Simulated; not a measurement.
# Si seen along its three axes

Si in the tetragonal space group I4/mmm, with a = 3.271 Å and c = 2.610 Å. The picture shows the structure after relaxing cell and atoms with LDA.

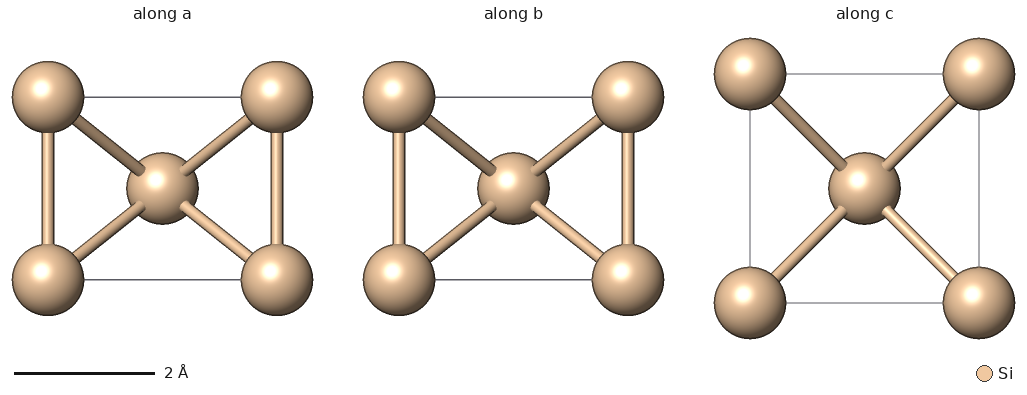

Down c the outline of the cell is a square, 3.27 Å on a side. The other two views show the cell's height c = 2.61 Å.

Atoms that lie behind one another merge in such a view: the 9 balls drawn show at 5 places down a, 5 places down b and 5 places down c.

This is not the usual form of Si, which has the space group Fd3̄m.

Measured cost: 10 s on 4 threads of AMD EPYC 7R43 (Zen 3), shared host (cell relaxation, LDA, Si, 1 atom, k-mesh 20×20×20, cutoff 420 eV).
